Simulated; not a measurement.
**AlH3 (R-3c): Ru_Al, q = +1**

How does the lattice of AlH3 (R-3c) respond to Ru_Al at charge +1, and which states lie at the filling edge? The model is a cell of 64 host atoms with 1 Al taken out and 1 Ru put in.

Main program and level: unnamed code; plane-wave PAW DFT, PBEsol; relaxation and single points of a defect supercell at fixed charge in a uniform background.

### Step 1. Set-up

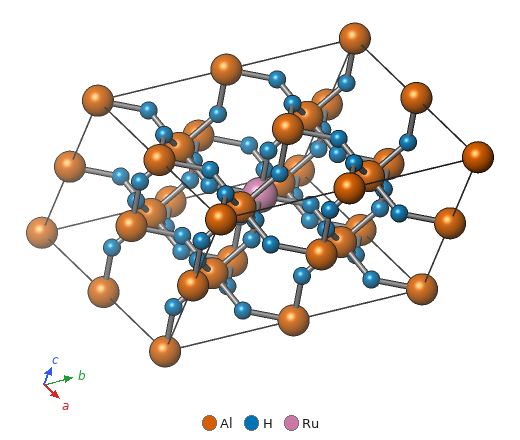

The starting structure, seen from a free direction (aluminium orange, hydrogen blue, ruthenium pink). Bonds to atoms that aren't drawn are left out. Some periodic images of atoms are drawn too.

The cell holds 64 atoms: 15 Al, 48 H and 1 Ru. Cell: a = 9.317 Å, b = 9.317 Å, c = 9.317 Å, α = 55.6°, β = 55.6°, γ = 55.6°. It derives from AlH3 (space group R-3c). Nearest the centre at fractional (0.500, 0.500, 0.500): Ru58 at 0.00 Å, H56 at 1.72 Å, H23 at 1.72 Å, H28 at 1.72 Å, H43 at 1.72 Å, H13 at 1.72 Å, H38 at 1.72 Å, H27 at 3.09 Å. The cell carries charge +1.

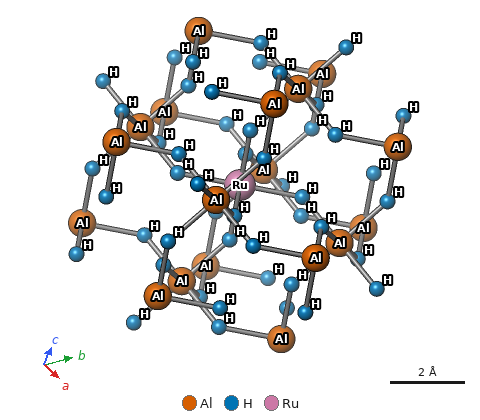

The atoms within 5 Å of the centre.

Known beforehand: the electronic dielectric constant, (4.97, 4.97, 5.17), and the static one, (11.61, 11.61, 14.44), computed on the host (DFPT, PBEsol).

The cell's shortest repeat is 8.7 Å.

### Step 2. Geometry, PBEsol

Random displacements of about 0.08 Å break the site symmetry at the start, so that the relaxation can reach a distorted minimum if there is one. Forces are taken at the zone centre alone. The cell holds 1 electron fewer than the neutral one, with a uniform background that keeps it neutral on the whole.

File qp1.relax/input.yaml:

```yaml
crystal:
  lattice:
    - [4.34545329, 2.50884866, 7.8504545]
    - [-4.34545329, 2.50884866, 7.8504545]
    - [0.0, -5.01769722, 7.85045453]
  atoms:
    - { symbol: Al, position: [0.25, 0.25, 0.25] }
    - { symbol: Al, position: [0.0, 0.0, 0.0] }
    - { symbol: H, position: [0.20120597, 0.375, 0.04879403] }
    - { symbol: H, position: [0.375, 0.04879403, 0.20120597] }
    - { symbol: H, position: [0.45120597, 0.29879403, 0.125] }
    - { symbol: H, position: [0.125, 0.45120597, 0.29879403] }
    - { symbol: H, position: [0.29879403, 0.125, 0.45120597] }
    - { symbol: H, position: [0.04879403, 0.20120597, 0.375] }
    - { symbol: Al, position: [0.25, 0.25, 0.75] }
    - { symbol: Al, position: [0.0, 0.0, 0.5] }
    - { symbol: H, position: [0.20120597, 0.375, 0.54879403] }
    - { symbol: H, position: [0.375, 0.04879403, 0.70120597] }
    - { symbol: H, position: [0.45120597, 0.29879403, 0.625] }
    - { symbol: H, position: [0.125, 0.45120597, 0.79879403] }
    - { symbol: H, position: [0.29879403, 0.125, 0.95120597] }
    - { symbol: H, position: [0.04879403, 0.20120597, 0.875] }
    - { symbol: Al, position: [0.25, 0.75, 0.25] }
    - { symbol: Al, position: [0.0, 0.5, 0.0] }
    - { symbol: H, position: [0.20120597, 0.875, 0.04879403] }
    - { symbol: H, position: [0.375, 0.54879403, 0.20120597] }
    - { symbol: H, position: [0.45120597, 0.79879403, 0.125] }
    - { symbol: H, position: [0.125, 0.95120597, 0.29879403] }
    - { symbol: H, position: [0.29879403, 0.625, 0.45120597] }
    - { symbol: H, position: [0.04879403, 0.70120597, 0.375] }
    - { symbol: Al, position: [0.25, 0.75, 0.75] }
    - { symbol: Al, position: [0.0, 0.5, 0.5] }
    - { symbol: H, position: [0.20120597, 0.875, 0.54879403] }
    - { symbol: H, position: [0.375, 0.54879403, 0.70120597] }
    - { symbol: H, position: [0.45120597, 0.79879403, 0.625] }
    - { symbol: H, position: [0.125, 0.95120597, 0.79879403] }
    - { symbol: H, position: [0.29879403, 0.625, 0.95120597] }
    - { symbol: H, position: [0.04879403, 0.70120597, 0.875] }
    - { symbol: Al, position: [0.75, 0.25, 0.25] }
    - { symbol: Al, position: [0.5, 0.0, 0.0] }
    - { symbol: H, position: [0.70120597, 0.375, 0.04879403] }
    - { symbol: H, position: [0.875, 0.04879403, 0.20120597] }
    - { symbol: H, position: [0.95120597, 0.29879403, 0.125] }
    - { symbol: H, position: [0.625, 0.45120597, 0.29879403] }
    - { symbol: H, position: [0.79879403, 0.125, 0.45120597] }
    - { symbol: H, position: [0.54879403, 0.20120597, 0.375] }
    - { symbol: Al, position: [0.75, 0.25, 0.75] }
    - { symbol: Al, position: [0.5, 0.0, 0.5] }
    - { symbol: H, position: [0.70120597, 0.375, 0.54879403] }
    - { symbol: H, position: [0.875, 0.04879403, 0.70120597] }
    - { symbol: H, position: [0.95120597, 0.29879403, 0.625] }
    - { symbol: H, position: [0.625, 0.45120597, 0.79879403] }
    - { symbol: H, position: [0.79879403, 0.125, 0.95120597] }
    - { symbol: H, position: [0.54879403, 0.20120597, 0.875] }
    - { symbol: Al, position: [0.75, 0.75, 0.25] }
    - { symbol: Al, position: [0.5, 0.5, 0.0] }
    - { symbol: H, position: [0.70120597, 0.875, 0.04879403] }
    - { symbol: H, position: [0.875, 0.54879403, 0.20120597] }
    - { symbol: H, position: [0.95120597, 0.79879403, 0.125] }
    - { symbol: H, position: [0.625, 0.95120597, 0.29879403] }
    - { symbol: H, position: [0.79879403, 0.625, 0.45120597] }
    - { symbol: H, position: [0.54879403, 0.70120597, 0.375] }
    - { symbol: Al, position: [0.75, 0.75, 0.75] }
    - { symbol: Ru, position: [0.5, 0.5, 0.5] }
    - { symbol: H, position: [0.70120597, 0.875, 0.54879403] }
    - { symbol: H, position: [0.875, 0.54879403, 0.70120597] }
    - { symbol: H, position: [0.95120597, 0.79879403, 0.625] }
    - { symbol: H, position: [0.625, 0.95120597, 0.79879403] }
    - { symbol: H, position: [0.79879403, 0.625, 0.95120597] }
    - { symbol: H, position: [0.54879403, 0.70120597, 0.875] }
  host:
    repeats: [2, 2, 2]
    atoms:
      - { symbol: Al, position: [0.5, 0.5, 0.5] }
      - { symbol: Al, position: [0.0, 0.0, 0.0] }
      # ... 6 more atoms of the perfect host
total_charge: 1
basis:
  ecutwfc: 420
  xc_grid: 2
hamiltonian:
  xc: pbesol
kpoints:
  mp_grid: { grid: [1, 1, 1] }
scf:
  occupations: { method: fixed }
  max_iter: 100
output:
  forces: true
  charged_corrections:
    epsilon: [4.97, 4.97, 5.17]
    static_epsilon: [11.61, 11.61, 14.44]
    defect_position: [0.5, 0.5, 0.5]
relax:
  f_tol: 0.01
  max_steps: 80
  random_displacement: { amplitude: 0.08, seed: 7915 }
checkpoint:
  write: "../qp1.relax.run"
  compress: false
  write_wavefunctions: true
  write_every: 100000
```

Run with:

```console
$ dft run input.yaml --threads 2 --pin off --max-ram 3768MiB --backend cpu --events-out ev --progress --plain --runs-dir out
```

Numbers of over 12 decimals in the logs are rounded to 6 here.

What it wrote:

```text
[... repeated set-up lines and file paths are left out, and long positions are rounded to six places ...]
Engine: dft, aarch64-unknown-linux-gnu
Pseudopotentials: kind: paw
Pseudopotential: Al, paw, valence charge 3, recommended cutoff 420 eV (normal), Al.paw
Pseudopotential: H, paw, valence charge 1, recommended cutoff 420 eV (normal), H.paw
Pseudopotential: Ru, paw, valence charge 16, recommended cutoff 420 eV (normal), Ru.paw
Functional definition: PBEsol
  exchange = pbesol_x
  correlation = pbesol_c
Crystal: 64 atoms, lattice volume = 513.518 Å³
Basis set: ecut = 420 eV, 10017 PW (Γ), exchange–correlation on 128×128×128 points (8 copies of the dense FFT grid, shifted against one another)
Bands: 118, of which v1, the nominal top of the filled ones, is band 54 counted from 1 (53 counted from 0)
Symmetry: 1 space group operations
k-points: 1
Non-local potential: Al, projectors of the file, l = 0: 2, l = 1: 2, l = 2: 1
Non-local potential: H, projectors of the file, l = 0: 2, l = 1: 1
Non-local potential: Ru, projectors of the file, l = 0: 3, l = 1: 2, l = 2: 2, l = 3: 1
PAW form: soft (Blöchl's): semilocal exchange-correlation on the pseudo side does not see the compensation charge
PAW frozen core: Al, regenerated for the run's functional, and the local potential with it (the file was generated under x = pbe(κ = 0.804, μ = 0.219515), c = pbe(β = 0.066725))
PAW frozen core: Ru, regenerated for the run's functional, and the local potential with it (the file was generated under x = pbe(κ = 0.804, μ = 0.219515), c = pbe(β = 0.066725))
PAW one-centre angular grid: Al, 110 points (default); XC on 64 Gauss nodes
PAW one-centre angular grid: H, 110 points (default); XC on 64 Gauss nodes
PAW one-centre angular grid: Ru, 590 points (default); XC on 64 Gauss nodes
Initial density: superposition of atomic densities (neutral atoms scaled as one to the charged cell's electrons: chi_scale 0, normalization atom), corrected by the library's trained network
Initial wavefunctions: pseudopotential atomic-orbital guess
Functional: x = pbesol(κ = 0.804, μ = 0.123457), c = pbesol(β = 0.046)
SCF iter   1: F=—  HF=-14433.419027 eV  |F-HF|=—  |Δ(HF+E_count)|=         —  Δρ=2.14e-2  dr2=9.48e-1  ethr=1.77e-3  ⟨swp⟩=5.0  Hψ=384  notcnv=0  defer=62
preconditioner: auto → Resta (q_TF=auto, 2.104 Å⁻¹)  ε∞=3.1  [insulator: Δε(μ)=0.118 eV  Ē_g=11.311 eV  n_scr=70 (ndim 8)  ℏωp=16.4 eV  f_vac=0.000  ε∞_Penn≈3.1]
SCF iter   2: F=—  HF=-14433.380369 eV  |F-HF|=—  |Δ(HF+E_count)|=   3.87e-2  Δρ=3.17e-2  dr2=2.92e0  ethr=8.78e-4  ⟨swp⟩=2.0  Hψ=181  notcnv=0  defer=62  recentre
SCF iter   3: F=—  HF=-14433.320408 eV  |F-HF|=—  |Δ(HF+E_count)|=   6.00e-2  Δρ=1.54e-2  dr2=1.13e0  ethr=8.78e-4  ⟨swp⟩=2.0  Hψ=93  notcnv=0  defer=62
SCF iter   4: F=—  HF=-14433.239632 eV  |F-HF|=—  |Δ(HF+E_count)|=   8.08e-2  Δρ=2.90e-2  dr2=2.34e0  ethr=8.78e-4  ⟨swp⟩=2.0  Hψ=129  notcnv=0  defer=62
SCF iter   5: F=—  HF=-14433.224269 eV  |F-HF|=—  |Δ(HF+E_count)|=   1.54e-2  Δρ=1.54e-2  dr2=4.29e-1  ethr=8.78e-4  ⟨swp⟩=1.0  Hψ=58  notcnv=0  defer=60
SCF iter   6: F=—  HF=-14433.197899 eV  |F-HF|=—  |Δ(HF+E_count)|=   2.64e-2  Δρ=1.14e-2  dr2=2.47e-1  ethr=3.98e-4  ⟨swp⟩=1.0  Hψ=58  notcnv=0  defer=60
SCF iter   7: F=—  HF=-14433.200719 eV  |F-HF|=—  |Δ(HF+E_count)|=   2.82e-3  Δρ=3.01e-2  dr2=1.99e0  ethr=2.29e-4  ⟨swp⟩=2.0  Hψ=59  notcnv=0  defer=62  recentre
SCF iter   8: F=—  HF=-14433.184060 eV  |F-HF|=—  |Δ(HF+E_count)|=   1.67e-2  Δρ=1.37e-2  dr2=3.48e-1  ethr=2.29e-4  ⟨swp⟩=1.0  Hψ=58  notcnv=0  defer=60
SCF iter   9: F=—  HF=-14433.216441 eV  |F-HF|=—  |Δ(HF+E_count)|=   3.24e-2  Δρ=2.54e-2  dr2=1.30e0  ethr=2.29e-4  ⟨swp⟩=2.0  Hψ=59  notcnv=0  defer=60  recentre
SCF iter  10: F=—  HF=-14433.186779 eV  |F-HF|=—  |Δ(HF+E_count)|=   2.97e-2  Δρ=2.43e-2  dr2=1.18e0  ethr=2.29e-4  ⟨swp⟩=1.0  Hψ=126  notcnv=0  defer=60
[...]
SCF iter  91: F=—  HF=-14433.171126 eV  |F-HF|=—  |Δ(HF+E_count)|=   1.42e-5  Δρ=1.08e-2  dr2=2.30e-1  ethr=1.51e-4  ⟨swp⟩=1.0  Hψ=58  notcnv=0  defer=60
SCF iter  92: F=—  HF=-14433.171315 eV  |F-HF|=—  |Δ(HF+E_count)|=   1.89e-4  Δρ=1.95e-2  dr2=7.53e-1  ethr=1.51e-4  ⟨swp⟩=1.0  Hψ=58  notcnv=0  defer=60  recentre
SCF iter  93: F=—  HF=-14433.171283 eV  |F-HF|=—  |Δ(HF+E_count)|=   3.20e-5  Δρ=2.41e-2  dr2=1.16e0  ethr=1.51e-4  ⟨swp⟩=1.0  Hψ=58  notcnv=0  defer=60
SCF iter  94: F=—  HF=-14433.171181 eV  |F-HF|=—  |Δ(HF+E_count)|=   1.02e-4  Δρ=2.59e-2  dr2=1.36e0  ethr=1.51e-4  ⟨swp⟩=1.0  Hψ=58  notcnv=0  defer=60
SCF iter  95: F=—  HF=-14433.171105 eV  |F-HF|=—  |Δ(HF+E_count)|=   7.60e-5  Δρ=8.72e-3  dr2=1.61e-1  ethr=1.51e-4  ⟨swp⟩=1.0  Hψ=58  notcnv=0  defer=60
SCF iter  96: F=—  HF=-14433.171118 eV  |F-HF|=—  |Δ(HF+E_count)|=   1.30e-5  Δρ=9.25e-3  dr2=1.85e-1  ethr=1.49e-4  ⟨swp⟩=1.0  Hψ=58  notcnv=0  defer=60
SCF iter  97: F=—  HF=-14433.171135 eV  |F-HF|=—  |Δ(HF+E_count)|=   1.65e-5  Δρ=1.10e-2  dr2=2.40e-1  ethr=1.49e-4  ⟨swp⟩=1.0  Hψ=58  notcnv=0  defer=60
SCF iter  98: F=—  HF=-14433.172407 eV  |F-HF|=—  |Δ(HF+E_count)|=   1.27e-3  Δρ=2.34e-2  dr2=1.08e0  ethr=1.49e-4  ⟨swp⟩=1.0  Hψ=180  notcnv=0  recentre
SCF iter  99: F=—  HF=-14433.171444 eV  |F-HF|=—  |Δ(HF+E_count)|=   9.63e-4  Δρ=2.18e-2  dr2=9.31e-1  ethr=1.49e-4  ⟨swp⟩=1.0  Hψ=180  notcnv=0
SCF iter 100: F=—  HF=-14433.171287 eV  |F-HF|=—  |Δ(HF+E_count)|=   1.56e-4  Δρ=8.50e-3  dr2=1.57e-1  ethr=1.49e-4  ⟨swp⟩=1.0  Hψ=180  notcnv=0
Error: did not converge after 100 iterations: dr2 = 1.57e-1 (threshold 2.50e-6), under the density mixer `msr1`, which `scf.mixing.algorithm: auto` chose by the deck's other keys (type `scf.mixing.algorithm: msr1` to keep it); [...]
```

The job ended after 15 s (2 threads of Arm Neoverse V2, shared host; peak memory 0.54 GiB).

In the SCF lines HF is the Harris–Foulkes energy and dr2 the Hartree energy of the density residual, in eV; the loop may stop once dr2 is under the threshold and the program's other checks hold. Hψ counts applications of the Hamiltonian.

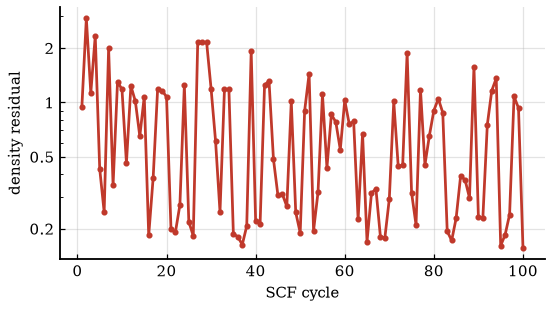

Residual by cycle in this run.

The run stopped without converging, so none of its numbers is a property of the system.

After 100 cycles the residual stands at 0.16, against 0.90 at cycle 51 and a least value of 0.16. The cap of 100 cycles in the input ended the loop.

The program's message: “Error: did not converge after 100 iterations: dr2 = 1.57e-1 (threshold 2.50e-6), under the density mixer `msr1`, which `scf.mixing.algorithm: auto` chose by the deck's other keys (type `scf.mixing.alg …”

(Continued in part 2 of 3.)

[Logs are printed without paths, hosts, clocks, repeated set-up lines and the standing remarks that a program may print on its own settings, such as how far it seeks lower states.]

[Hosts, paths, dates, database ids (printed as entryN), source tags and the programs' standing remarks are cut or masked in the printed files.]

[A defect's name tells the site on which it was built; relaxed atoms can leave that site.]

[For some hosts the program warned that the k-mesh of the response run may be too coarse for force constants and the static dielectric constant; such warnings are not shown here.]
